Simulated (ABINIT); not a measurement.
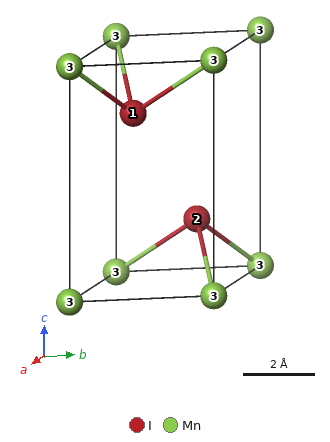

Fig. 1: The structure as given in the input (ball-and-stick view of the cell of the calculation, seen slightly off an axis; atoms are numbered from 1 in the order of the input). An atom can appear more than once, as a periodic image. Near neighbours in the periodic cell (some may lie outside the picture): I has 3 Mn at 2.95 Å; Mn has 6 I at 2.95 Å.

# Phonon calculation of MnI2 (part 1 of 4)

MnI2 (P-3m1, 3 atoms in the cell), computed with Kohn-Sham DFT of a periodic cell, PBEsol, PseudoDojo NC SR PBEsol v0.4.1 standard, spin-polarised (ABINIT 10.8.3).

The structure derives from an entry of the Crystallography Open Database.

## Output
```
.Version 10.8.3 of ABINIT
 DATASET    1 : space group P-3 m 1 (#164); Bravais hP (primitive hexag.)
================================================================================
 Values of the parameters that define the memory need for DATASET  1.
     intxc =       0    ionmov =       0      iscf =       7    lmnmax =       6
     lnmax =       6     mgfft =      80  mpssoang =       3    mqgrid =    3760
     natom =       3  nloc_mem =       1    nspden =       2   nspinor =       1
    nsppol =       2      nsym =      12    n1xccc =    2501    ntypat =       2
    occopt =       3   xclevel =       2
       mpw =        9025          nfft =      184320          nkpt =          20
================================================================================
================================================================================

 DATASET    2 : space group P-3 m 1 (#164); Bravais hP (primitive hexag.)
================================================================================
 Values of the parameters that define the memory need for DATASET  2 (RF).
     intxc =       0      iscf =       7    lmnmax =       6     lnmax =       6
     mgfft =      80  mpssoang =       3    mqgrid =    3760     natom =       3
  nloc_mem =       1    nspden =       2   nspinor =       1    nsppol =       2
      nsym =      12    n1xccc =    2501    ntypat =       2    occopt =       3
   xclevel =       2
      nfft =      184320          nkpt =          72
================================================================================
================================================================================

--------------------------------------------------------------------------------
------------- Echo of variables that govern the present computation ------------
--------------------------------------------------------------------------------
 -outvars: echo values of preprocessed input variables --------
            acell      7.8612606784E+00  7.8612606784E+00  1.2887932170E+01 Bohr
              amu      1.26904470E+02  5.49380500E+01
             ecut      4.20000000E+01 Hartree
           getwfk1          0
           getwfk2          1
              ixc     -116133
           jdtset        1    2
                       outvar_i_n : Printing only first  50 k-points.
           kptopt1          1
           kptopt2          2
         kptrlatt        6    0    0      0    6    0      0    0    4
          kptrlen      4.71675641E+01
            natom           3
            nband1         24
            nband2         24
           nbdbuf1          4
           nbdbuf2          2
           ndtset           2
            ngfft          48      48      80
             nkpt1         20
             nkpt2         72
            nline1          6
            nline2          4
             nqpt1          0
             nqpt2          1
           nspden           2
           nsppol           2
            nstep          80
             nsym          12
           ntypat           2
                       prtocc : prtvol=0, do not print more k-points.
                       1.000000  1.000000  1.000000  1.000000  1.000000  1.000000
                       1.000000  1.000000  1.000000  1.000000  1.000000  1.000000
                       1.000000  1.000000  1.000000  0.000000  0.000000  0.000000
                       0.000000  0.000000  0.000000  0.000000  0.000000  0.000000
                       1.000000  1.000000  1.000000  1.000000  1.000000  1.000000
                       1.000000  1.000000  1.000000  1.000000  1.000000  1.000000
                       1.000000  1.000000  1.000000  0.000000  0.000000  0.000000
                       0.000000  0.000000  0.000000  0.000000  0.000000  0.000000
                       1.000000  1.000000  1.000000  1.000000  1.000000  1.000000
                       1.000000  1.000000  1.000000  1.000000  1.000000  1.000000
                       1.000000  1.000000  1.000000  0.000000  0.000000  0.000000
                       0.000000  0.000000  0.000000  0.000000  0.000000  0.000000
                       1.000000  1.000000  1.000000  1.000000  1.000000  1.000000
                       1.000000  1.000000  1.000000  1.000000  1.000000  1.000000
                       1.000000  1.000000  1.000000  0.000000  0.000000  0.000000
                       0.000000  0.000000  0.000000  0.000000  0.000000  0.000000
                       1.000000  1.000000  1.000000  1.000000  1.000000  1.000000
                       1.000000  1.000000  1.000000  1.000000  1.000000  1.000000
                       1.000000  1.000000  1.000000  0.000000  0.000000  0.000000
                       0.000000  0.000000  0.000000  0.000000  0.000000  0.000000
                       1.000000  1.000000  1.000000  1.000000  1.000000  1.000000
                       1.000000  1.000000  1.000000  1.000000  1.000000  1.000000
                       1.000000  1.000000  1.000000  0.000000  0.000000  0.000000
                       0.000000  0.000000  0.000000  0.000000  0.000000  0.000000
                       1.000000  1.000000  1.000000  1.000000  1.000000  1.000000
                       1.000000  1.000000  1.000000  1.000000  1.000000  1.000000
                       1.000000  1.000000  1.000000  0.000000  0.000000  0.000000
                       0.000000  0.000000  0.000000  0.000000  0.000000  0.000000
                       1.000000  1.000000  1.000000  1.000000  1.000000  1.000000
                       1.000000  1.000000  1.000000  1.000000  1.000000  1.000000
                       1.000000  1.000000  1.000000  0.000000  0.000000  0.000000
                       0.000000  0.000000  0.000000  0.000000  0.000000  0.000000
                       1.000000  1.000000  1.000000  1.000000  1.000000  1.000000
                       1.000000  1.000000  1.000000  1.000000  1.000000  1.000000
                       1.000000  1.000000  1.000000  0.000000  0.000000  0.000000
                       0.000000  0.000000  0.000000  0.000000  0.000000  0.000000
                       1.000000  1.000000  1.000000  1.000000  1.000000  1.000000
                       1.000000  1.000000  1.000000  1.000000  1.000000  1.000000
                       1.000000  1.000000  1.000000  0.000000  0.000000  0.000000
                       0.000000  0.000000  0.000000  0.000000  0.000000  0.000000
                       1.000000  1.000000  1.000000  1.000000  1.000000  1.000000
                       1.000000  1.000000  1.000000  1.000000  1.000000  1.000000
                       1.000000  1.000000  1.000000  0.000000  0.000000  0.000000
                       0.000000  0.000000  0.000000  0.000000  0.000000  0.000000
                       1.000000  1.000000  1.000000  1.000000  1.000000  1.000000
                       1.000000  1.000000  1.000000  1.000000  1.000000  1.000000
                       1.000000  1.000000  1.000000  0.000000  0.000000  0.000000
                       0.000000  0.000000  0.000000  0.000000  0.000000  0.000000
                       1.000000  1.000000  1.000000  1.000000  1.000000  1.000000
                       1.000000  1.000000  1.000000  1.000000  1.000000  1.000000
                       1.000000  1.000000  1.000000  0.000000  0.000000  0.000000
                       0.000000  0.000000  0.000000  0.000000  0.000000  0.000000
                       1.000000  1.000000  1.000000  1.000000  1.000000  1.000000
                       1.000000  1.000000  1.000000  1.000000  1.000000  1.000000
                       1.000000  1.000000  1.000000  0.000000  0.000000  0.000000
                       0.000000  0.000000  0.000000  0.000000  0.000000  0.000000
                       1.000000  1.000000  1.000000  1.000000  1.000000  1.000000
                       1.000000  1.000000  1.000000  1.000000  1.000000  1.000000
                       1.000000  1.000000  1.000000  0.000000  0.000000  0.000000
                       0.000000  0.000000  0.000000  0.000000  0.000000  0.000000
                       1.000000  1.000000  1.000000  1.000000  1.000000  1.000000
                       1.000000  1.000000  1.000000  1.000000  1.000000  1.000000
                       1.000000  1.000000  1.000000  0.000000  0.000000  0.000000
                       0.000000  0.000000  0.000000  0.000000  0.000000  0.000000
                       1.000000  1.000000  1.000000  1.000000  1.000000  1.000000
                       1.000000  1.000000  1.000000  1.000000  1.000000  1.000000
                       1.000000  1.000000  1.000000  0.000000  0.000000  0.000000
                       0.000000  0.000000  0.000000  0.000000  0.000000  0.000000
                       1.000000  1.000000  1.000000  1.000000  1.000000  1.000000
                       1.000000  1.000000  1.000000  1.000000  1.000000  1.000000
                       1.000000  1.000000  1.000000  0.000000  0.000000  0.000000
                       0.000000  0.000000  0.000000  0.000000  0.000000  0.000000
                       1.000000  1.000000  1.000000  1.000000  1.000000  1.000000
                       1.000000  1.000000  1.000000  1.000000  1.000000  1.000000
                       1.000000  1.000000  1.000000  0.000000  0.000000  0.000000
                       0.000000  0.000000  0.000000  0.000000  0.000000  0.000000
                       1.000000  1.000000  1.000000  1.000000  1.000000  1.000000
                       1.000000  1.000000  1.000000  1.000000  1.000000  1.000000
                       1.000000  1.000000  1.000000  0.000000  0.000000  0.000000
                       0.000000  0.000000  0.000000  0.000000  0.000000  0.000000
                       1.000000  1.000000  1.000000  1.000000  1.000000  1.000000
                       1.000000  1.000000  1.000000  1.000000  1.000000  1.000000
                       1.000000  1.000000  1.000000  0.000000  0.000000  0.000000
                       0.000000  0.000000  0.000000  0.000000  0.000000  0.000000
                       1.000000  1.000000  1.000000  1.000000  1.000000  1.000000
                       1.000000  1.000000  1.000000  1.000000  1.000000  1.000000
                       1.000000  1.000000  1.000000  0.000000  0.000000  0.000000
                       0.000000  0.000000  0.000000  0.000000  0.000000  0.000000
                       1.000000  1.000000  1.000000  1.000000  1.000000  1.000000
                       1.000000  1.000000  1.000000  1.000000  1.000000  1.000000
                       1.000000  1.000000  0.000000  0.000000  0.000000  0.000000
                       0.000000  0.000000  0.000000  0.000000  0.000000  0.000000
                       1.000000  1.000000  1.000000  1.000000  1.000000  1.000000
                       1.000000  1.000000  1.000000  1.000000  1.000000  1.000000
                       1.000000  1.000000  0.000000  0.000000  0.000000  0.000000
                       0.000000  0.000000  0.000000  0.000000  0.000000  0.000000
                       1.000000  1.000000  1.000000  1.000000  1.000000  1.000000
                       1.000000  1.000000  1.000000  1.000000  1.000000  1.000000
                       1.000000  1.000000  0.000000  0.000000  0.000000  0.000000
                       0.000000  0.000000  0.000000  0.000000  0.000000  0.000000
                       1.000000  1.000000  1.000000  1.000000  1.000000  1.000000
                       1.000000  1.000000  1.000000  1.000000  1.000000  1.000000
                       1.000000  1.000000  0.000000  0.000000  0.000000  0.000000
                       0.000000  0.000000  0.000000  0.000000  0.000000  0.000000
                       1.000000  1.000000  1.000000  1.000000  1.000000  1.000000
                       1.000000  1.000000  1.000000  1.000000  1.000000  1.000000
                       1.000000  1.000000  0.000000  0.000000  0.000000  0.000000
                       0.000000  0.000000  0.000000  0.000000  0.000000  0.000000
                       1.000000  1.000000  1.000000  1.000000  1.000000  1.000000
                       1.000000  1.000000  1.000000  1.000000  1.000000  1.000000
                       1.000000  1.000000  0.000000  0.000000  0.000000  0.000000
                       0.000000  0.000000  0.000000  0.000000  0.000000  0.000000
                       1.000000  1.000000  1.000000  1.000000  1.000000  1.000000
                       1.000000  1.000000  1.000000  1.000000  1.000000  1.000000
                       1.000000  1.000000  0.000000  0.000000  0.000000  0.000000
                       0.000000  0.000000  0.000000  0.000000  0.000000  0.000000
                       1.000000  1.000000  1.000000  1.000000  1.000000  1.000000
                       1.000000  1.000000  1.000000  1.000000  1.000000  1.000000
                       1.000000  1.000000  0.000000  0.000000  0.000000  0.000000
                       0.000000  0.000000  0.000000  0.000000  0.000000  0.000000
                       1.000000  1.000000  1.000000  1.000000  1.000000  1.000000
                       1.000000  1.000000  1.000000  1.000000  1.000000  1.000000
                       1.000000  1.000000  0.000000  0.000000  0.000000  0.000000
                       0.000000  0.000000  0.000000  0.000000  0.000000  0.000000
                       1.000000  1.000000  1.000000  1.000000  1.000000  1.000000
                       1.000000  1.000000  1.000000  1.000000  1.000000  1.000000
                       1.000000  1.000000  0.000000  0.000000  0.000000  0.000000
                       0.000000  0.000000  0.000000  0.000000  0.000000  0.000000
                       1.000000  1.000000  1.000000  1.000000  1.000000  1.000000
                       1.000000  1.000000  1.000000  1.000000  1.000000  1.000000
                       1.000000  1.000000  0.000000  0.000000  0.000000  0.000000
                       0.000000  0.000000  0.000000  0.000000  0.000000  0.000000
                       1.000000  1.000000  1.000000  1.000000  1.000000  1.000000
                       1.000000  1.000000  1.000000  1.000000  1.000000  1.000000
                       1.000000  1.000000  0.000000  0.000000  0.000000  0.000000
                       0.000000  0.000000  0.000000  0.000000  0.000000  0.000000
                       1.000000  1.000000  1.000000  1.000000  1.000000  1.000000
                       1.000000  1.000000  1.000000  1.000000  1.000000  1.000000
                       1.000000  1.000000  0.000000  0.000000  0.000000  0.000000
                       0.000000  0.000000  0.000000  0.000000  0.000000  0.000000
                       1.000000  1.000000  1.000000  1.000000  1.000000  1.000000
                       1.000000  1.000000  1.000000  1.000000  1.000000  1.000000
                       1.000000  1.000000  0.000000  0.000000  0.000000  0.000000
                       0.000000  0.000000  0.000000  0.000000  0.000000  0.000000
                       1.000000  1.000000  1.000000  1.000000  1.000000  1.000000
                       1.000000  1.000000  1.000000  1.000000  1.000000  1.000000
                       1.000000  1.000000  0.000000  0.000000  0.000000  0.000000
                       0.000000  0.000000  0.000000  0.000000  0.000000  0.000000
                       1.000000  1.000000  1.000000  1.000000  1.000000  1.000000
                       1.000000  1.000000  1.000000  1.000000  1.000000  1.000000
                       1.000000  1.000000  0.000000  0.000000  0.000000  0.000000
                       0.000000  0.000000  0.000000  0.000000  0.000000  0.000000
                       1.000000  1.000000  1.000000  1.000000  1.000000  1.000000
                       1.000000  1.000000  1.000000  1.000000  1.000000  1.000000
                       1.000000  1.000000  0.000000  0.000000  0.000000  0.000000
                       0.000000  0.000000  0.000000  0.000000  0.000000  0.000000
                       1.000000  1.000000  1.000000  1.000000  1.000000  1.000000
                       1.000000  1.000000  1.000000  1.000000  1.000000  1.000000
                       1.000000  1.000000  0.000000  0.000000  0.000000  0.000000
                       0.000000  0.000000  0.000000  0.000000  0.000000  0.000000
                       1.000000  1.000000  1.000000  1.000000  1.000000  1.000000
                       1.000000  1.000000  1.000000  1.000000  1.000000  1.000000
                       1.000000  1.000000  0.000000  0.000000  0.000000  0.000000
                       0.000000  0.000000  0.000000  0.000000  0.000000  0.000000
                       1.000000  1.000000  1.000000  1.000000  1.000000  1.000000
                       1.000000  1.000000  1.000000  1.000000  1.000000  1.000000
                       1.000000  1.000000  0.000000  0.000000  0.000000  0.000000
                       0.000000  0.000000  0.000000  0.000000  0.000000  0.000000
                       1.000000  1.000000  1.000000  1.000000  1.000000  1.000000
                       1.000000  1.000000  1.000000  1.000000  1.000000  1.000000
                       1.000000  1.000000  0.000000  0.000000  0.000000  0.000000
                       0.000000  0.000000  0.000000  0.000000  0.000000  0.000000
                       1.000000  1.000000  1.000000  1.000000  1.000000  1.000000
                       1.000000  1.000000  1.000000  1.000000  1.000000  1.000000
                       1.000000  1.000000  0.000000  0.000000  0.000000  0.000000
                       0.000000  0.000000  0.000000  0.000000  0.000000  0.000000
                       1.000000  1.000000  1.000000  1.000000  1.000000  1.000000
                       1.000000  1.000000  1.000000  1.000000  1.000000  1.000000
                       1.000000  1.000000  0.000000  0.000000  0.000000  0.000000
                       0.000000  0.000000  0.000000  0.000000  0.000000  0.000000
                       1.000000  1.000000  1.000000  1.000000  1.000000  1.000000
                       1.000000  1.000000  1.000000  1.000000  1.000000  1.000000
                       1.000000  1.000000  0.000000  0.000000  0.000000  0.000000
                       0.000000  0.000000  0.000000  0.000000  0.000000  0.000000
                       1.000000  1.000000  1.000000  1.000000  1.000000  1.000000
                       1.000000  1.000000  1.000000  1.000000  1.000000  1.000000
                       1.000000  1.000000  0.000000  0.000000  0.000000  0.000000
                       0.000000  0.000000  0.000000  0.000000  0.000000  0.000000
                       1.000000  1.000000  1.000000  1.000000  1.000000  1.000000
                       1.000000  1.000000  1.000000  1.000000  1.000000  1.000000
                       1.000000  1.000000  0.000000  0.000000  0.000000  0.000000
                       0.000000  0.000000  0.000000  0.000000  0.000000  0.000000
```

Timing: the PBEsol phonon run behind this took 14 min of wall time on 4 MPI ranks of Intel Xeon 6975P-C (Granite Rapids). The host was shared with other jobs.
